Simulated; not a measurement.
# Band extrema and thermoelectric coefficients of ZnO

How do electrons and holes move in ZnO? Find the band edges, their curvature and the transport coefficients against doping.

Main program and level: unnamed code; DFT PBEsol, scalar-relativistic, plane waves, PAW; PAW set soft_1.

## 1. Starting point

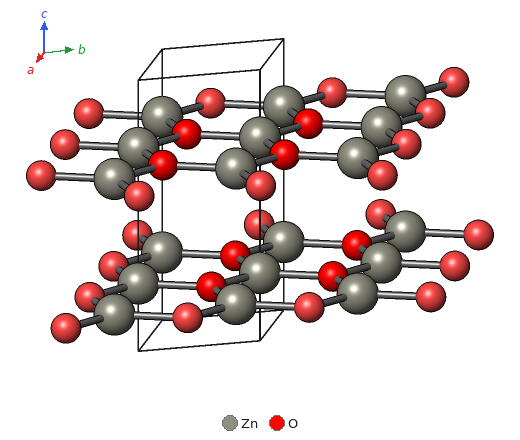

Start, viewed slightly off an axis; zinc grey, oxygen red. 2×2×1 cells are drawn. Some periodic images of atoms are drawn too.

## 2. A first look on a coarse mesh

A cheap first run: it tells metal from semiconductor and sets the mesh and the occupations of what follows.

The input, input.yaml:

```yaml
crystal:
  lattice:
    - [3.2879671587, 0.0, 0.0]
    - [-1.6439835793, 2.8474630862, 0.0]
    - [0.0, 0.0, 7.13044135]
  atoms:
    - { symbol: Zn, position: [0.0, 0.0, 0.75] }
    - { symbol: Zn, position: [0.0, 0.0, 0.25] }
    - { symbol: O, position: [0.33333333, 0.66666667, 0.25] }
    - { symbol: O, position: [0.66666667, 0.33333333, 0.75] }
kpoints:
  mp_grid: { grid: [6, 6, 4] }
hamiltonian:
  xc: pbesol
  pseudopotentials: { kind: paw, paw: { folder: soft_1 }, xc_functional: pbe }
scf:
  occupations: { method: gaussian, width: 0.1 }
output:
  forces: true
  stress: true
  eigenvalues: true
basis:
  ecutwfc: 600.0
```

Run with:

```bash
$ dft run input.yaml --threads 8 --pin off --max-ram 16384MiB --backend cpu --events-out ev --progress --plain --runs-dir out
```

Numbers of over 12 decimals in the logs are rounded to 6 here.

Output:

```text
Engine: dft, aarch64-unknown-linux-gnu
Pseudopotentials: kind: paw
Pseudopotential: Zn, paw, valence charge 12, recommended cutoff 420 eV (normal), soft_1/Zn.paw
Pseudopotential: O, paw, valence charge 6, recommended cutoff 420 eV (normal), soft_1/O.paw
Functional definition: PBEsol
  exchange = pbesol_x
  correlation = pbesol_c
Crystal: 4 atoms, lattice volume = 66.758 Å³
Basis set: ecut = 600 eV, 2285 PW (Γ), exchange–correlation on 54×54×120 points (8 copies of the dense FFT grid, shifted against one another)
Bands: 22, of which v1, the nominal top of the filled ones, is band 18 counted from 1 (17 counted from 0)
Symmetry: 24 space group operations
Space group: P63/mmc (ITA 194), of the structure as read, at distance tolerance 4.1e-5 Å
k-points: 21 of 144
Non-local potential: Zn, projectors of the file, l = 0: 2, l = 1: 2, l = 2: 3, l = 3: 1
Non-local potential: O, projectors of the file, l = 0: 2, l = 1: 2, l = 2: 1
PAW form: soft (Blöchl's): semilocal exchange-correlation on the pseudo side does not see the compensation charge
PAW frozen core: Zn, regenerated for the run's functional, and the local potential with it (the file was generated under x = pbe(κ = 0.804, μ = 0.219515), c = pbe(β = 0.066725))
PAW frozen core: O, regenerated for the run's functional, and the local potential with it (the file was generated under x = pbe(κ = 0.804, μ = 0.219515), c = pbe(β = 0.066725))
PAW one-centre angular grid: Zn, 590 points (default); XC on 64 Gauss nodes
PAW one-centre angular grid: O, 110 points (default); XC on 64 Gauss nodes
Initial density: superposition of atomic densities (chi_scale 0.1, normalization cell, long waves kept (reshape's long-wave potential 0.00 eV rms))
Initial wavefunctions: pseudopotential atomic-orbital guess
Functional: x = pbesol(κ = 0.804, μ = 0.123457), c = pbesol(β = 0.046)
SCF iter   1: F=—  HF=-7684.003682 eV  |F-HF|=—  |Δ(HF+E_count)|=         —  Δρ=9.05e-2  dr2=2.98e0  ethr=3.10e-3  ⟨swp⟩=5.3  Hψ=2319  notcnv=0
preconditioner: auto → Resta (q_TF=auto, 2.461 Å⁻¹)  ε∞=5.6  [insulator: Δε(μ)=1.275 eV  Ē_g=12.756 eV  σ=0.100 eV  W_gap=1.00  n_scr=22 (ndim 8)  ℏωp=27.3 eV  f_vac=0.116  D(μ)=0.00/eV (n_scr^D=0)  ε∞_Penn≈5.6]
SCF iter   2: F=—  HF=-7683.235530 eV  |F-HF|=—  |Δ(HF+E_count)|=   7.68e-1  Δρ=1.94e-2  dr2=2.63e-1  ethr=3.10e-3  ⟨swp⟩=2.7  Hψ=1077  notcnv=0
SCF iter   3: F=—  HF=-7683.121550 eV  |F-HF|=—  |Δ(HF+E_count)|=   1.14e-1  Δρ=1.59e-2  dr2=1.44e-1  ethr=7.30e-4  ⟨swp⟩=2.0  Hψ=1050  notcnv=0
SCF iter   4: F=—  HF=-7683.114497 eV  |F-HF|=—  |Δ(HF+E_count)|=   7.05e-3  Δρ=7.42e-3  dr2=2.06e-2  ethr=4.01e-4  ⟨swp⟩=2.1  Hψ=880  notcnv=0
SCF iter   5: F=—  HF=-7683.127309 eV  |F-HF|=—  |Δ(HF+E_count)|=   1.28e-2  Δρ=2.25e-3  dr2=2.43e-3  ethr=5.73e-5  ⟨swp⟩=2.0  Hψ=1048  notcnv=0
SCF iter   6: F=—  HF=-7683.127405 eV  |F-HF|=—  |Δ(HF+E_count)|=   9.62e-5  Δρ=7.52e-4  dr2=3.28e-4  ethr=6.75e-6  ⟨swp⟩=2.0  Hψ=787  notcnv=0
SCF iter   7: F=—  HF=-7683.127512 eV  |F-HF|=—  |Δ(HF+E_count)|=   1.06e-4  Δρ=1.44e-4  dr2=1.36e-5  ethr=9.12e-7  ⟨swp⟩=2.1  Hψ=762  notcnv=0
SCF iter   8: F=—  HF=-7683.127531 eV  |F-HF|=—  |Δ(HF+E_count)|=   1.89e-5  Δρ=1.18e-4  dr2=7.62e-6  ethr=3.79e-8  ⟨swp⟩=2.0  Hψ=840  notcnv=0
SCF iter   9: F=—  HF=-7683.127530 eV  |F-HF|=—  |Δ(HF+E_count)|=   7.90e-7  Δρ=1.55e-5  dr2=2.01e-7  ethr=2.12e-8  ⟨swp⟩=2.3  Hψ=803  notcnv=0
SCF iter  10: F=-7683.127530 eV  HF=-7683.127530 eV  |F-HF|=7.72e-9  |Δ(HF+E_count)|=   2.32e-7  Δρ=4.30e-6  dr2=7.55e-9  ethr=2.78e-10  ⟨swp⟩=5.3  Hψ=2132  notcnv=0
SCF 1 converged in 10 iterations: F = -7683.127530 eV  dr2 = 7.55e-9
  greatest PAW one-centre occupation: 0.988 electrons in one spin orbital (limit 2), on the Zn atom at site 1 (counted from 0), in its partial waves of l = 2
SCF converged after 10 iterations
Free energy (F): -7683.127530 eV
Harris-Foulkes:  -7683.127530 eV  (|F-HF|=7.72e-9)
Internal energy: -7683.127530 eV  (E = F + TS)
E sigma→0 (E₀):  -7683.127530 eV
Fermi energy:    3.753664 eV
--- Per-component energies (eV) ---
  E_band       = -74.350583
  E_kinetic    = 624.562214
  E_local      = -5360.929660  (includes V_loc(G=0)·N_el)
  E_nonlocal   = 1756.420157
  E_hartree    = 2057.816170
  E_xc         = -292.909731
  E_vxc        = -278.796827  (∫ρ·V_xc dr)
  E_paw        = -4037.259178  (= ΣΔE_a)
  E_vpaw       = -931.234460  (= ΣTr[D̂ρ^β])
  E_aug_tail   = 0.000393  (compensation charges beyond the density's cutoff)
  E_ewald      = -2432.493183
  E_core_change = 1.665288  (= ΣΔE_core)
  E_smearing   = -0.000000  (= −TS)
  E_closure    = -0.000000  (closes the sum)
  Σ components = -7683.127530   (vs F -7683.127530, Δ=0.00e0)
--- Forces (eV/Å), atoms counted from 1 ---
  atom   1  Zn    -0.00000000     0.00000000     0.00000000
  atom   2  Zn    -0.00000000    -0.00000000    -0.00000000
  atom   3  O     -0.00000000     0.00000000     0.00000000
  atom   4  O      0.00000000    -0.00000000    -0.00000000
  max |Σ_I F_I| component: 1.57e-16 eV/Å
--- Stress (GPa, compression-positive) ---
       -6.229507      -0.000000       0.000000
        0.000000      -6.229507       0.000000
        0.000000       0.000000      -0.783767
  P = ⅓ Tr σ = -4.4143 GPa (-44.143 kbar)
--- Band table (eV; the first three rows and the last of 21) ---
  k-point 0: bands = [... 14 lower, 3.3570, 3.3570, 3.3652, 3.3652, 4.1100, 6.6506, 8.4617, 14.2500]
  k-point 1: bands = [... 14 lower, 3.3583, 3.3583, 3.3641, 3.3641, 4.4620, 6.1080, 9.1632, 12.2513]
  k-point 2: bands = [... 14 lower, 3.3613, 3.3613, 3.3613, 3.3613, 5.2323, 5.2323, 10.5389, 10.5389]
  k-point 20: bands = [... 14 lower, -0.3353, -0.3353, 2.6635, 2.6635, 9.1162, 9.1162, 12.4004, 12.4004]
```

Run time: 0.59 s. Hardware: 8 threads of Arm Neoverse V2, shared host; peak memory 0.45 GiB; 3.4 s of CPU time.

In the SCF lines HF is the Harris–Foulkes energy and dr2 the Hartree energy of the density residual, in eV; the loop may stop once dr2 is under the threshold and the program's other checks hold. Hψ counts applications of the Hamiltonian.

A gap read on the k-mesh alone can miss the band edges.

This step gave:

```yaml
free_energy: -7683.1275 eV
pressure: -4.414 GPa
energy_per_atom: -1920.7819 eV
volume_per_atom: 16.69 Å³/atom
vbm_k: 0, 0, 0
cbm_k: 0, 0, 0
gap_on_the_ground_state_mesh: 0.7448 eV
direct_gap_on_the_ground_state_mesh: 0.7448 eV
```

The cell starts stretched (-4.4 GPa), and the mesh shows a gap of 0.74 eV.

## 3. Relaxing the structure

Gaps and masses hang on the geometry, which is therefore relaxed at this level first.

input.yaml, the sections that differ from step 2:

```yaml
kpoints:
  mp_grid: { grid: [9, 9, 4] }
scf:
  occupations: { method: gaussian, width: 0.02 }
relax:
  adjacent_minimum: "off"
  f_tol: 0.005
  max_steps: 80
  cell: { stress_tol: 0.05 }
# crystal, hamiltonian, output, basis: as in step 2
```

Output:

```text
[...]
Crystal: 4 atoms, lattice volume = 66.758 Å³
Basis set: ecut = 600 eV, 2285 PW (Γ), exchange–correlation on 54×54×120 points (8 copies of the dense FFT grid, shifted against one another)
Bands: 22, of which v1, the nominal top of the filled ones, is band 18 counted from 1 (17 counted from 0)
Symmetry: 24 space group operations
[...]
k-points: 36 of 324
[...]
SCF iter   1: F=—  HF=-7684.007216 eV  |F-HF|=—  |Δ(HF+E_count)|=         —  Δρ=9.05e-2  dr2=2.97e0  ethr=3.10e-3  ⟨swp⟩=6.0  Hψ=4019  notcnv=0
[...]
SCF iter  10: F=-7683.132129 eV  HF=-7683.132129 eV  |F-HF|=6.42e-9  |Δ(HF+E_count)|=   2.40e-7  Δρ=2.94e-6  dr2=3.97e-9  ethr=2.78e-10  ⟨swp⟩=5.1  Hψ=3637  notcnv=0
SCF 1 converged in 10 iterations: F = -7683.132129 eV  dr2 = 3.97e-9
[...]
relax step   1: F+E_penalty+E_count = -7683.13212855 eV  Δ(F+E_penalty+E_count) = +0.000e0 eV  max|allowed force component| = 2.984e-16 eV/Å  Δτ_max = 0.0000 Å  P = -4.416 GPa  Ω = 66.758 Å³  (10 SCF iters, dr2 threshold 1.00e-7 eV, accepted)
Crystal: 4 atoms, lattice volume = 64.453 Å³
Basis set: ecut = 600 eV, 2175 PW (Γ), exchange–correlation on 54×54×120 points (8 copies of the dense FFT grid, shifted against one another)
[...]
iter 1 solved again at ethr=7.51e-6 eV; its pass at ethr=3.10e-3 eV (dr2=2.70e-3 eV) is discarded
[...]
SCF iter   7: F=-7683.168745 eV  HF=-7683.168745 eV  |F-HF|=4.84e-8  |Δ(HF+E_count)|=   7.01e-7  Δρ=7.79e-6  dr2=4.98e-8  ethr=1.11e-9  ⟨swp⟩=5.6  Hψ=3577  notcnv=0
SCF 2 converged in 7 iterations: F = -7683.168745 eV  dr2 = 4.98e-8
relax step   2: F+E_penalty+E_count = -7683.16874507 eV  Δ(F+E_penalty+E_count) = -3.662e-2 eV  max|allowed force component| = 2.845e-16 eV/Å  Δτ_max = 0.0000 Å  P = -2.504 GPa  Ω = 64.453 Å³  energy of the carried Pulay correction = +2.832e-4 eV  (7 SCF iters, dr2 threshold 4.00e-7 eV, accepted)
Crystal: 4 atoms, lattice volume = 59.965 Å³
Basis set: ecut = 600 eV, 2043 PW (Γ), exchange–correlation on 54×54×120 points (8 copies of the dense FFT grid, shifted against one another)
[...]
SCF iter   7: F=-7683.192894 eV  HF=-7683.192894 eV  |F-HF|=9.10e-8  |Δ(HF+E_count)|=   3.43e-7  Δρ=1.46e-5  dr2=1.68e-7  ethr=1.11e-9  ⟨swp⟩=3.7  Hψ=3676  notcnv=0
SCF 3 converged in 7 iterations: F = -7683.192894 eV  dr2 = 1.68e-7
relax step   3: F+E_penalty+E_count = -7683.19289444 eV  Δ(F+E_penalty+E_count) = -2.415e-2 eV  max|allowed force component| = 3.701e-16 eV/Å  Δτ_max = 0.0000 Å  P = +0.650 GPa  Ω = 59.965 Å³  energy of the carried Pulay correction = +8.550e-4 eV  (7 SCF iters, dr2 threshold 4.00e-7 eV, accepted)
[...]
relax step   4: F+E_penalty+E_count = -7683.19792834 eV  Δ(F+E_penalty+E_count) = -5.034e-3 eV  max|allowed force component| = 2.868e-16 eV/Å  Δτ_max = 0.0000 Å  P = +0.790 GPa  Ω = 58.417 Å³  energy of the carried Pulay correction = +1.055e-3 eV  (6 SCF iters, dr2 threshold 4.00e-7 eV, accepted)
[...]
relax step   5: F+E_penalty+E_count = -7683.20086251 eV  Δ(F+E_penalty+E_count) = -2.934e-3 eV  max|allowed force component| = 1.486e-16 eV/Å  Δτ_max = 0.0000 Å  P = +0.244 GPa  Ω = 55.779 Å³  energy of the carried Pulay correction = +1.405e-3 eV  (7 SCF iters, dr2 threshold 4.00e-7 eV, accepted)
[...]
relax step   6: F+E_penalty+E_count = -7683.20200242 eV  Δ(F+E_penalty+E_count) = -1.140e-3 eV  max|allowed force component| = 2.961e-16 eV/Å  Δτ_max = 0.0000 Å  P = +0.004 GPa  Ω = 56.761 Å³  energy of the carried Pulay correction = +1.270e-3 eV  (6 SCF iters, dr2 threshold 3.63e-7 eV, accepted)
[...]
relax step   7: F+E_penalty+E_count = -7683.20201531 eV  Δ(F+E_penalty+E_count) = -1.290e-5 eV  max|allowed force component| = 2.972e-16 eV/Å  Δτ_max = 0.0000 Å  P = +0.003 GPa  Ω = 56.910 Å³  energy of the carried Pulay correction = +1.250e-3 eV  (6 SCF iters, dr2 threshold 7.57e-9 eV, accepted)
Basis set: ecut = 600 eV, 1921 PW (Γ), exchange–correlation on 54×54×108 points (8 copies of the dense FFT grid, shifted against one another)
[...]
SCF iter   7: F=-7683.201196 eV  HF=-7683.201196 eV  |F-HF|=0.00e0  |Δ(HF+E_count)|=  3.64e-12  Δρ=9.08e-8  dr2=3.17e-12  ethr=1.00e-12  ⟨swp⟩=3.4  Hψ=3374  notcnv=0
SCF 8 converged in 7 iterations: F = -7683.201196 eV  dr2 = 3.17e-12
relax step   8: F+E_penalty+E_count = -7683.20119639 eV  Δ(F+E_penalty+E_count) = +8.189e-4 eV  max|allowed force component| = 2.961e-16 eV/Å  Δτ_max = 0.0000 Å  P = -0.003 GPa  Ω = 56.910 Å³  stress off target by 5.17e-3 GPa  SCF on the basis re-selected at this cell (its energy is not comparable with the rows above)  (7 SCF iters)
basis re-selected at this cell: Δ(F+E_penalty+E_count) = +8.189e-4 eV, ΔP = -0.006 GPa vs the last step (what re-selecting the basis moved, of the pressure what is left beyond the Pulay correction that the steps carried, after the strain that the cell walked since its last selection, with what the two solves' SCF thresholds leave and, on support functions, any second-order correction that the steps lacked; it is no measure of the basis error at this ecutwfc). The dense FFT grid was sized anew with the basis: this SCF ran on 27×27×54 points, the steps before it on 27×27×60, so part of this shift can come from that change (see relax.cell in the input reference). [rest of the remark cut]
SCF converged after 7 iterations
Free energy (F): -7683.201196 eV
[...]
Internal energy: -7683.201196 eV  (E = F + TS)
E sigma→0 (E₀):  -7683.201196 eV
Fermi energy:    5.299641 eV
[...]
--- Stress (GPa, compression-positive) ---
       -0.002087       0.000000       0.000000
       -0.000000      -0.002087       0.000000
        0.000000       0.000000      -0.005171
  P = ⅓ Tr σ = -0.0031 GPa (-0.031 kbar)
--- Band table (eV; the first three rows and the last of 36) ---
  k-point 0: bands = [... 14 lower, 4.9550, 4.9550, 4.9781, 4.9781, 5.6207, 9.0890, 10.4757, 17.6162]
  k-point 1: bands = [... 14 lower, 4.9588, 4.9588, 4.9752, 4.9752, 6.1415, 8.2755, 11.5092, 15.5258]
  k-point 2: bands = [... 14 lower, 4.9674, 4.9674, 4.9674, 4.9674, 7.1525, 7.1525, 13.3053, 13.3053]
  k-point 35: bands = [... 14 lower, 1.0275, 1.0275, 4.1515, 4.1515, 10.5158, 10.5158, 14.2180, 14.2180]
--- Relaxed structure (7 steps of the walk, 7 accepted, 1 SCFs on fresh bases) ---
  F+E_penalty+E_count = -7683.20119639 eV   max|allowed force component| = 2.961e-16 eV/Å   (the final SCF, on the basis selected at the relaxed cell)
  cell:  # Å, volume = 56.9103 Å³
    - [3.239740, -2.844407438880893e-11, 0]
    - [-1.619870, 2.805697, 0]
    - [0, 0, 6.260944]
  atoms:
    - { symbol: Zn, position: [0, 0, 0.750000] }
    - { symbol: Zn, position: [0, 0, 0.250000] }
    - { symbol: O, position: [0.333333, 0.666667, 0.250000] }
    - { symbol: O, position: [0.666667, 0.333333, 0.750000] }
```

The job ended after 5.5 s (8 threads; peak memory 0.52 GiB; 38 s of CPU time).

The steps of the relaxation:

| step | energy less that of the first step (eV) | largest force component (eV/Å) | pressure (GPa) | volume (Å³) |
| --- | --- | --- | --- | --- |
| 1 | 0.0000 | 0.0000 | -4.42 | 66.76 |
| 2 | -0.0366 | 0.0000 | -2.50 | 64.45 |
| 3 | -0.0608 | 0.0000 | 0.65 | 59.96 |
| 4 | -0.0658 | 0.0000 | 0.79 | 58.42 |
| 5 | -0.0687 | 0.0000 | 0.24 | 55.78 |
| 6 | -0.0699 | 0.0000 | 0.00 | 56.76 |
| 7 | -0.0699 | 0.0000 | 0.00 | 56.91 |
| 8* | -0.0691 | 0.0000 | 0.00 | 56.91 |

Relaxation steps marked * repeat the geometry before them on a plane-wave basis chosen anew for their cell, so energy and pressure can jump there.

The run keeps the 24 symmetry operations that it works with, so distortions that break them were not tested.

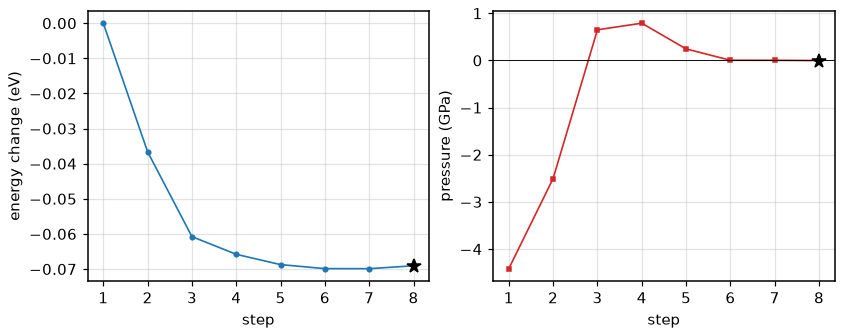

Energy and pressure along the relaxation. Stars mark steps on a basis chosen anew.

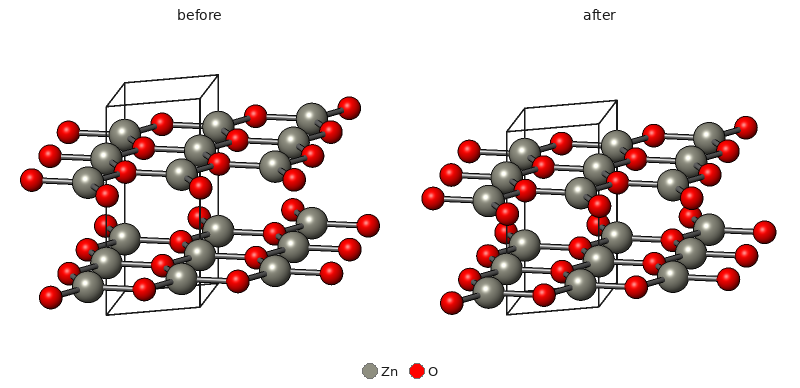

The structure before and after the relaxation, drawn at the same scale.

| cell as run | before | after | change |
| --- | --- | --- | --- |
| a (Å) | 3.288 | 3.240 | -1.5 % |
| b (Å) | 3.288 | 3.240 | -1.5 % |
| c (Å) | 7.130 | 6.261 | -12.2 % |
| volume (Å³/atom) | 16.69 | 14.23 | -14.8 % |

The relaxed structure:

```xyz
4
Lattice="3.2397 0.0000 0.0000 -1.6199 2.8057 0.0000 0.0000 0.0000 6.2609" Properties=species:S:1:pos:R:3 pbc="T T T"
Zn    0.0000    0.0000    4.6957
Zn    0.0000    0.0000    1.5652
O     0.0000    1.8705    1.5652
O     1.6199    0.9352    4.6957
```

Numbers from this step:

```yaml
free_energy: -7683.2012 eV
pressure: -0.003115 GPa
energy_per_atom: -1920.8003 eV
volume_per_atom: 14.23 Å³/atom
gap_on_the_ground_state_mesh: 0.6426 eV
direct_gap_on_the_ground_state_mesh: 0.6426 eV
```

The relaxation ends with a pressure of 0.00 GPa.

## 4. Relaxation

This relaxation starts from the cell in which the run before ended, with a plane-wave basis chosen for that cell.

input.yaml, the sections that differ from step 3:

```yaml
crystal:
  lattice:
    - [3.239739819, 0.0, 0.0]
    - [-1.6198699095, 2.8056969849, 0.0]
    - [0.0, 0.0, 6.2609438861]
  atoms:
    - { symbol: Zn, position: [0.0, 0.0, 0.75] }
    - { symbol: Zn, position: [0.0, 0.0, 0.25] }
    - { symbol: O, position: [0.3333333333, 0.6666666667, 0.25] }
    - { symbol: O, position: [0.6666666667, 0.3333333333, 0.75] }
# kpoints, hamiltonian, scf, output, basis, relax: as in step 3
```

Output:

```text
[...]
Crystal: 4 atoms, lattice volume = 56.910 Å³
Basis set: ecut = 600 eV, 1921 PW (Γ), exchange–correlation on 54×54×108 points (8 copies of the dense FFT grid, shifted against one another)
Bands: 22, of which v1, the nominal top of the filled ones, is band 18 counted from 1 (17 counted from 0)
Symmetry: 24 space group operations
[...]
k-points: 36 of 324
[...]
--- Relaxed structure (1 steps of the walk, 1 accepted, 1 SCFs on fresh bases) ---
[...]
cell:  # Å, volume = 56.9103 Å³
    - [3.239740, 0.0, 0.0]
    - [-1.619870, 2.805697, 0.0]
    - [0.0, 0.0, 6.2609438861]
  atoms:
    - { symbol: Zn, position: [0.0, 0.0, 0.75] }
    - { symbol: Zn, position: [0.0, 0.0, 0.25] }
    - { symbol: O, position: [0.333333, 0.666667, 0.25] }
    - { symbol: O, position: [0.666667, 0.333333, 0.75] }
[key lines of the parts left out:]
SCF converged after 6 iterations
Free energy (F): -7683.201196 eV
Fermi energy:    5.299640 eV
P = ⅓ Tr σ = -0.0031 GPa (-0.031 kbar)
```

Run time: 1.4 s. Hardware: 8 threads; peak memory 0.49 GiB; 9.2 s of CPU time.

Little changed from the start: no atom moved by 0.005 Å and no cell edge by 0.1 %.

Numbers from this step:

* pressure: -0.003106 GPa

## 5. Tight relaxation

The runs that follow take small differences, which need a base closer to rest than an ordinary relaxation gives.

input.yaml, as its differences from that of step 4:

```diff
@@ -16,3 +16,3 @@
 scf:
-  occupations: { method: gaussian, width: 0.02 }
+  occupations: { method: fixed }
 output:
@@ -25,4 +25,4 @@
   adjacent_minimum: "off"
-  f_tol: 0.005
-  max_steps: 80
-  cell: { stress_tol: 0.05 }
+  f_tol: 0.001
+  max_steps: 60
+  cell: { stress_tol: 0.01 }
```

Output:

```text
[...]
Crystal: 4 atoms, lattice volume = 56.910 Å³
Basis set: ecut = 600 eV, 1921 PW (Γ), exchange–correlation on 54×54×108 points (8 copies of the dense FFT grid, shifted against one another)
Bands: 22, of which v1, the nominal top of the filled ones, is band 18 counted from 1 (17 counted from 0)
Symmetry: 24 space group operations
[...]
k-points: 36 of 324
[...]
--- Relaxed structure (1 steps of the walk, 1 accepted, 1 SCFs on fresh bases) ---
[...]
cell:  # Å, volume = 56.9103 Å³
    - [3.239740, 0.0, 0.0]
    - [-1.619870, 2.805697, 0.0]
    - [0.0, 0.0, 6.2609438861]
  atoms:
    - { symbol: Zn, position: [0.0, 0.0, 0.75] }
    - { symbol: Zn, position: [0.0, 0.0, 0.25] }
    - { symbol: O, position: [0.333333, 0.666667, 0.25] }
    - { symbol: O, position: [0.666667, 0.333333, 0.75] }
[key lines of the parts left out:]
SCF converged after 8 iterations
Free energy (F): -7683.201196 eV
Fermi energy:    4.978099 eV
P = ⅓ Tr σ = -0.0031 GPa (-0.031 kbar)
```

It took 1.5 s on 8 threads; peak memory 0.49 GiB.

Little changed from the start: no atom moved by 0.005 Å and no cell edge by 0.1 %.

Numbers from this step:

* pressure: -0.003111 GPa

[end of part 1 of 3]

[Launcher and loader lines and one remark on files are left out of these logs.]

[Logs are printed without paths, hosts, clocks, repeated set-up lines and the standing remarks that a program may print on its own settings, such as how far it seeks lower states.]

[Hosts, paths, dates, database ids (printed as entryN), source tags and the programs' standing remarks are cut or masked in the printed files.]
